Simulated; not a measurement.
# F on a Ta(110) slab cut from the Im-3m phase: a line through an energy map, part 2 of 2

Aim: follow the energy of F on a Ta(110) slab cut from the Im-3m phase (3 atoms of substrate and one adsorbate in a 1 × 1 cell) along one coordinate, height of F4 above the plane of Ta3, with the other held at position of F4 along the second surface vector, from above Ta3 = 0.94 Å.

DFT LDA, scalar-relativistic, plane waves, PAW. The steps go on from the part before.

**8. Point (0.94 Å, 4.03 Å)**

The input, input.yaml:

```yaml
crystal:
  lattice:
    - [2.8170508358, 0.0, 0.0]
    - [-0.9390169453, 2.6559409986, 0.0]
    - [0.0, 0.0, 21.4444204446]
  atoms:
    - { symbol: Ta, position: [0.5, 0.5, 0.1865287062] }
    - { symbol: Ta, position: [0.0, 0.0, 0.2901575819] }
    - { symbol: Ta, position: [0.5, 0.5, 0.393781705] }
    - { symbol: F, position: [0.5, 0.8333333333, 0.5817093764], spin: 1.0 }
basis:
  ecutwfc: 420
kpoints:
  mp_grid: { grid: [10, 10, 1] }
hamiltonian:
  xc: lda
  pseudopotentials: { kind: paw, paw: { folder: soft_1 } }
scf:
  occupations: { method: gaussian, width: 0.1 }
output:
  forces: true
  eigenvalues: true
  populations: true
magnetization:
  spin_polarized: true
efield:
  axis: 3
  dipole_correction: true
  ramp_width: 0.04
```

On the command line:

```console
$ dft run input.yaml --threads 1 --pin off --max-ram 3072MiB --backend cpu --events-out ev --progress --plain --runs-dir out
```

Output:

```text
[... 59 lines left out ...]
SCF 1 converged in 21 iterations: F = -29837.529311 eV  dr2 = 7.87e-12
SCF converged after 21 iterations
an eigenvalue changed by more than its tolerance at an iteration that met the thresholds in force, so the SCF went on 5 times, its first undamped step at iteration 16: the last check found none over its tolerance
Magnetization: 0.8778 μB (23.4389 up, 22.5611 down)
Absolute magnetization: 0.9074 μB (∫|ρ↑−ρ↓|, with the PAW one-centre terms)
Spin contamination: 0.0731 ħ² per cell (⟨S²⟩ above its minimum at these occupations)
Per-site moments (μB) at R_I (Å): [(0.0015541834199715443, 1.1359641288399693), (0.0005615496824216685, 1.1359302037903518), (0.017037736444920206, 1.1359302037903518), (0.8515614308234496, 1.1620334697675)]
Free energy (F): -29837.529311 eV
Harris-Foulkes:  -29837.529311 eV  (|F-HF|=1.82e-11)
Internal energy: -29837.500253 eV  (E = F + TS)
E sigma→0 (E₀):  -29837.514782 eV
Entropy (-TS):   -0.029057 eV (-7.264 meV/atom)
Fermi energy:    1.415911 eV
Dipole field:    D = -0.273074 V/Å  (p = -0.242128 e·Å, saw-weighted, corrected)
Work function:   Φ+ = 10.8705 eV   Φ− = 5.0145 eV
Levels:          The Fermi level and band energies are counted from a zero that moves with the ramp; work functions are not
Vacuum region:   at the solve's end the planar-averaged density reaches 1.29e-5 e/Å³ inside the ramp window [0.8175, 0.9508] (bound 1e-5 e/Å³); by the running means of the window's planes the mean density over a ramp is at most 1.22e-5 e/Å³, which is held to the bound (the quickstart, § The vacuum guard, A window that rings)
--- Per-component energies (eV) ---
  E_band       = -1022.312520
  E_kinetic    = 1371.912054
  E_local      = -31545.684575  (includes V_loc(G=0)·N_el)
  E_nonlocal   = 72.160512
  E_hartree    = 15139.882655
  E_xc         = -1026.167210
  E_vxc        = -793.586799  (∫ρ·V_xc dr)
  E_paw        = -24362.801438  (= ΣΔE_a)
  E_vpaw       = -393.585912  (= ΣTr[D̂ρ^β])
  E_aug_tail   = 0.001002  (compensation charges beyond the density's cutoff)
  E_efield     = 0.033059  (sawtooth field / dipole correction)
  E_vefield    = -13.293710  (∫n·V_field dr)
  E_ewald      = 10512.273445
  E_core_change = 0.890243  (= ΣΔE_core)
  E_smearing   = -0.029057  (= −TS)
  E_closure    = 0.000000  (closes the sum)
  Σ components = -29837.529311   (vs F -29837.529311, Δ=0.00e0)
--- Forces (eV/Å), atoms counted from 1 ---
  atom   1  Ta     0.00011508     0.00009058    -0.03236452
  atom   2  Ta     0.00051150    -0.00186372     0.04888993
  atom   3  Ta    -0.00070345     0.00631796     0.37142900
  atom   4  F      0.00007089    -0.00452201    -0.38870343
  max |Σ_I F_I| component: 7.49e-4 eV/Å
--- Band table (eV; the first three rows and the last of 104) ---
  k-point 0 ↑: bands = ["-66.0380", "-65.9654", "-65.5686", "-33.0357", "-32.6498", "-32.1574", "-32.0574", "-31.8725", "-31.8349", "-31.8107", "-31.6003", "-31.5488", "-18.7485", "-6.0683", "-4.3175", "-3.3831", "-0.3496", "-0.1525", "0.1394", "0.1626", "0.4924", "0.9373", "1.5631", "1.6098", "1.9651", "2.4158", "3.0939", "4.6755", "4.7971"]
  k-point 1 ↑: bands = ["-66.0308", "-65.9583", "-65.5627", "-33.0068", "-32.6583", "-32.2054", "-32.1449", "-31.9205", "-31.8599", "-31.8060", "-31.6671", "-31.5770", "-18.7272", "-5.7279", "-3.9881", "-3.0323", "-0.2879", "-0.1212", "0.0164", "0.1453", "0.5195", "0.8253", "1.3231", "1.5595", "1.9964", "2.5160", "2.7371", "4.4340", "4.6608"]
  k-point 2 ↑: bands = ["-66.0121", "-65.9395", "-65.5473", "-32.9341", "-32.6972", "-32.4008", "-32.3498", "-31.9947", "-31.9451", "-31.8593", "-31.7830", "-31.5908", "-18.6709", "-4.8269", "-3.2159", "-2.1917", "-0.3413", "-0.2402", "-0.0135", "0.1289", "0.5146", "0.5925", "0.8891", "1.0982", "1.6113", "2.7655", "3.2685", "4.3601", "4.7236"]
  k-point 51 ↓: bands = ["-65.9063", "-65.8405", "-65.4484", "-33.0806", "-32.9789", "-32.6713", "-32.6435", "-32.6203", "-32.5264", "-32.4337", "-32.0547", "-31.7805", "-16.9103", "-2.7422", "-2.5151", "-2.3215", "-1.8100", "-0.3703", "0.1138", "0.3989", "1.2103", "1.3398", "2.6265", "2.7848", "3.3591", "4.3948", "4.4464", "5.7667", "6.3785"]
--- Löwdin populations: 4 sites ---
  site symbol       q [e]    m [muB]
     0     Ta     12.9757     0.0030
     1     Ta     12.8329     0.0006
     2     Ta     12.8488     0.0282
     3      F      7.1292     0.8489
  spilling = 0.004639 (of n_electrons = 46.000000)
```

Wall time 2.1 min (1 thread of Arm Neoverse V1, shared host); peak memory 0.57 GiB.

This gives work function 10.87 eV (top face), 5.01 eV (bottom face); dipole along +c -0.242 e·Å per cell.

**9. What came out**

This closing draws on all 2 parts.

| height of F4 above the plane of Ta3 (Å) | step | energy (eV) | slope (eV per Å) | magnetic moment (μB per cell) | work function of the top face (eV) | dipole moment (e·Å) |
| --- | --- | --- | --- | --- | --- | --- |
| 1.71 | 3 | 0.00 | 0.75 | 0.00 | 6.73 | −0.071 |
| 2.07 | 4 | 1.10 | 4.37 | 0.00 | 9.40 | −0.181 |
| 2.43 | 5 | 2.71 | 4.15 | 0.00 | 10.72 | −0.235 |
| 2.83 | 6 | 3.97 | 2.28 | 0.48 | 10.69 | −0.235 |
| 3.33 | 7 | 4.76 | 1.07 | 0.72 | 10.77 | −0.239 |
| 4.03 | 8 | 5.23 | 0.39 | 0.88 | 10.87 | −0.242 |

Energies count from the lowest point of the line. Slopes come from the forces (and the stress, where the cell changes), not from differences of energies.

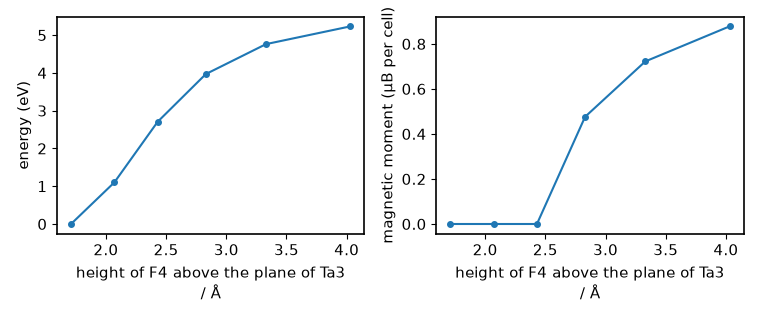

Energy and magnetic moment along the line.

In words: Along this line the energy keeps falling to 1.71 Å, the edge of the range. The highest point computed, at 4.03 Å, lies 5.23 eV above the lowest. This is one cut through a surface in two coordinates; it holds the lowest point sampled, which need not be a minimum. The host is rigid and the atom is kept to this plane, so wells and barriers of the map are not those of diffusion. The runs treat Ta without spin-orbit coupling.
